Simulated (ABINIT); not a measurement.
# GaN (F-43m): G0W0 in ABINIT against the exchange cutoff, part 2 of 2

Aim: move the exchange cutoff of a G0W0 run on GaN (F-43m) over a wide range.

ABINIT 10.8.3; PBE and many-body steps on it, plane waves. Known limits of the many-body steps: not at the basis limit; exchange with frozen shells missing; no spin-orbit coupling.

So far. Step 2 (Screening, 6×6×6 mesh, 114 bands, screening to 261.2 eV): Local fields lower ε∞ by 7 %.

## (5) 14.4 Ha

Level of this step: G0W0 on PBE, plane waves, norm-conserving pseudopotentials (ABINIT).

The self-energy is evaluated for the states that the input lists, and the levels follow from it, in one-shot runs by the linearised quasiparticle equation.

Input file run.abi:

```
acell 3*1.0 Angstrom
rprim 
  0.000000000000 2.253500607500 2.253500607500
  2.253500607500 0.000000000000 2.253500607500
  2.253500607500 2.253500607500 0.000000000000
ntypat 2
znucl 31 7
natom 2
typat 1 2
xred 
  0.000000000000 0.000000000000 0.000000000000
  0.750000000000 0.750000000000 0.750000000000
pp_dirpath "pseudos"
pseudos "Ga.upf, N.upf"
ecut 36
ngkpt 6 6 6
nshiftk 1
shiftk 0 0 0
kptopt 1
chksymbreak 0
istwfk *1
occopt 1
irdwfk 1
optdriver 4
nband 114
gwcalctyp 0
ecutsigx 14.4
symsigma 1
nkptgw 1
kptgw 
  0.0000000000 0.0000000000 0.0000000000
bdgw 
  7 13
ecuteps 9.6
irdscr 1
ppmodel 1
indata_prefix "in"
outdata_prefix "out"
tmpdata_prefix "tmp"
```

Run with:

```bash
$ OMP_NUM_THREADS=1 mpirun -n 8 abinit run.abi > log
```

What it wrote:

```text
.Version 10.8.3 of ABINIT. v10.8.2 released Aug 2026.

 Symmetries : space group F-4 3 m (#216); Bravais cF (face-center cubic)
[... echo of the input left out ...]
== DATASET  1 ==================================================================
-   mpi_nproc: 8, omp_nthreads: 1 (-1 if OMP is not activated)

--- !DatasetInfo
iteration_state: {dtset: 1, }
dimensions: {natom: 2, nkpt: 16, mband: 114, nsppol: 1, nspinor: 1, nspden: 1, mpw: 1639, }
cutoff_energies: {ecut:  36.0, pawecutdg:  -1.0, }
[...]
11  15.678 -12.135  -7.154  -4.880   0.833  -0.201 -12.051   0.084  15.762
       12  15.678 -12.135  -7.154  -4.880   0.833  -0.201 -12.051   0.084  15.762
       13  15.678 -12.135  -7.154  -4.880   0.833  -0.201 -12.051   0.084  15.762

== END DATASET(S) ==============================================================
================================================================================

 -outvars: echo values of variables after computation  --------
           etotal      0.0000000000E+00
            nband         114
             nkpt          16
          spgroup         216
 [... the other variables as echoed above ...]

 Calculation completed.
```

The job ended after 5.5 s (8 MPI ranks of Arm Neoverse V2, shared host; peak memory 1.2 GiB; 44 s of CPU time).

This step gave:

```yaml
g0w0_gap_on_the_points_computed: 1.946 eV
starting_gap_on_the_mesh: 1.759 eV
k_of_the_valence_top: 0, 0, 0
k_of_the_conduction_bottom: 0, 0, 0
least_direct_g0w0_gap_on_the_computed_points: 1.946 eV
```

The gap on the mesh goes from 1.76 eV to 1.95 eV, a correction of +0.19 eV.

## (6) 25.2 Ha

run.abi, as its differences from that of step 5:

```diff
@@ -26,3 +26,3 @@
 gwcalctyp 0
-ecutsigx 14.4
+ecutsigx 25.2
 symsigma 1
```

What it wrote:

```text
.Version 10.8.3 of ABINIT. v10.8.2 released Aug 2026.

 Symmetries : space group F-4 3 m (#216); Bravais cF (face-center cubic)
[... echo of the input left out ...]
== DATASET  1 ==================================================================
-   mpi_nproc: 8, omp_nthreads: 1 (-1 if OMP is not activated)

--- !DatasetInfo
iteration_state: {dtset: 1, }
dimensions: {natom: 2, nkpt: 16, mband: 114, nsppol: 1, nspinor: 1, nspden: 1, mpw: 1639, }
cutoff_energies: {ecut:  36.0, pawecutdg:  -1.0, }
[...]
11  15.678 -12.135  -7.189  -4.880   0.833  -0.201 -12.080   0.055  15.733
       12  15.678 -12.135  -7.189  -4.880   0.833  -0.201 -12.080   0.055  15.733
       13  15.678 -12.135  -7.189  -4.880   0.833  -0.201 -12.080   0.055  15.733

== END DATASET(S) ==============================================================
================================================================================

 -outvars: echo values of variables after computation  --------
           etotal      0.0000000000E+00
            nband         114
             nkpt          16
          spgroup         216
 [... the other variables as echoed above ...]

 Calculation completed.
```

It took 5.6 s on 8 MPI ranks; peak memory 1.2 GiB; 44 s of CPU time.

This step gave:

```yaml
g0w0_gap_on_the_points_computed: 2.073 eV
starting_gap_on_the_mesh: 1.759 eV
k_of_the_valence_top: 0, 0, 0
k_of_the_conduction_bottom: 0, 0, 0
least_direct_g0w0_gap_on_the_computed_points: 2.073 eV
```

Against the run before, the gap moves by +0.127 eV.

## (7) 36 Ha

run.abi, as its differences from that of step 6:

```diff
@@ -26,3 +26,3 @@
 gwcalctyp 0
-ecutsigx 25.2
+ecutsigx 36
 symsigma 1
```

What it wrote:

```text
.Version 10.8.3 of ABINIT. v10.8.2 released Aug 2026.

 Symmetries : space group F-4 3 m (#216); Bravais cF (face-center cubic)
[... echo of the input left out ...]
== DATASET  1 ==================================================================
-   mpi_nproc: 8, omp_nthreads: 1 (-1 if OMP is not activated)

--- !DatasetInfo
iteration_state: {dtset: 1, }
dimensions: {natom: 2, nkpt: 16, mband: 114, nsppol: 1, nspinor: 1, nspden: 1, mpw: 1639, }
cutoff_energies: {ecut:  36.0, pawecutdg:  -1.0, }
[...]
11  15.678 -12.135  -7.192  -4.880   0.833  -0.201 -12.082   0.053  15.731
       12  15.678 -12.135  -7.192  -4.880   0.833  -0.201 -12.082   0.053  15.731
       13  15.678 -12.135  -7.192  -4.880   0.833  -0.201 -12.082   0.053  15.731

== END DATASET(S) ==============================================================
================================================================================

 -outvars: echo values of variables after computation  --------
           etotal      0.0000000000E+00
            nband         114
             nkpt          16
          spgroup         216
 [... the other variables as echoed above ...]

 Calculation completed.
```

Elapsed: 5.7 s, on 8 MPI ranks; peak memory 1.2 GiB.

Numbers from this step:

```
G0W0 gap on the points computed              : 2.107 eV
starting gap on the mesh                     : 1.759 eV
k of the valence top                         : 0, 0, 0
k of the conduction bottom                   : 0, 0, 0
least direct G0W0 gap on the computed points : 2.107 eV
```

Against the run before, the gap moves by +0.034 eV.

## (8) Side by side

Times are wall times on 8 MPI ranks of Arm Neoverse V2, shared host, good to a factor of about two. A run's time includes the screening step that it read.

```
    run   mesh  bands  screening cutoff (eV)  DFT gap (eV)  gap on the mesh (eV)  direct (eV)  ε∞ used  time
 3.6 Ha  6×6×6    114                  261.2         1.759                 1.548        1.548     6.39  52 s
 7.2 Ha  6×6×6    114                  261.2         1.759                 1.717        1.717     6.39  53 s
14.4 Ha  6×6×6    114                  261.2         1.759                 1.946        1.946     6.39  55 s
25.2 Ha  6×6×6    114                  261.2         1.759                 2.073        2.073     6.39  55 s
  36 Ha  6×6×6    114                  261.2         1.759                 2.107        2.107     6.39  55 s
```

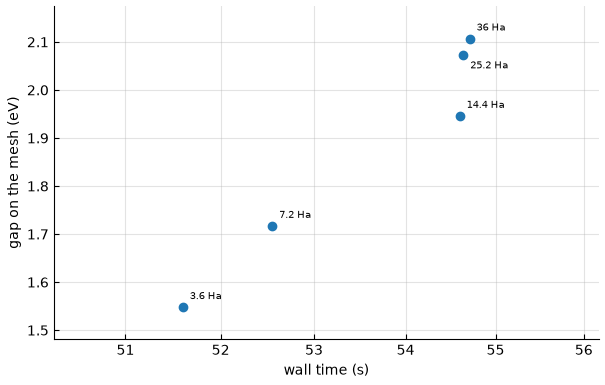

Result against wall time.

## (9) What came out

| Item | Value |
| --- | --- |
| 3.6 Ha | 1.548 eV |
| 7.2 Ha | 1.717 eV |
| 14.4 Ha | 1.946 eV |
| 25.2 Ha | 2.073 eV |
| 36 Ha | 2.107 eV |
| known limits | not at the basis limit; exchange with frozen shells missing; no spin-orbit coupling |

The setting moved: exchange cutoff. From 3.6 Ha to 36 Ha the gap moves by +0.56 eV. The last step still moves it by +0.034 eV. Bands and screening cutoff are coupled, so a series along one setting does not show full convergence. Below the screening cutoff the correlation part is cut too. Bands and cutoff are finite, so the gap is not at the basis limit. The miss can reach some tenths of an eV and take either sign; the mesh is an error of its own. In the G0W0 runs levels were corrected at 1 k point alone, so a gap called «on the mesh» is the least over those, and an edge elsewhere would be missed. The norm-conserving file of at least one element keeps a d shell over frozen s and p shells of the same row. Exchange with those shells is missing from the self-energy, an error of 0.3 to 0.9 eV in cases checked, whose sign depends on which edge lies on those atoms. The many-body steps are scalar-relativistic: spin-orbit coupling is not in them.

[Paths, hosts, dates, memory and timing lines, banners, echoed tables and standing remarks are left out of the program output.]

[Logs are printed without paths, hosts, clocks, repeated set-up lines and the standing remarks that a program may print on its own settings, such as how far it seeks lower states.]

[Runs of the session that timed out or met a known fault of the program may be left out.]

[Hosts, paths, dates, database ids (printed as entryN), source tags and the programs' standing remarks are cut or masked in the printed files.]

[G0W0 gaps are taken among the corrected bands and points alone; a level outside them can change the order at an edge.]

[Where the unnamed code stands beside ABINIT at settings called matched, ABINIT's density can come from a denser mesh and the files from another edition; pairs whose starting gaps differed by over 0.03 eV were left out, so agreement reads better than it is.]
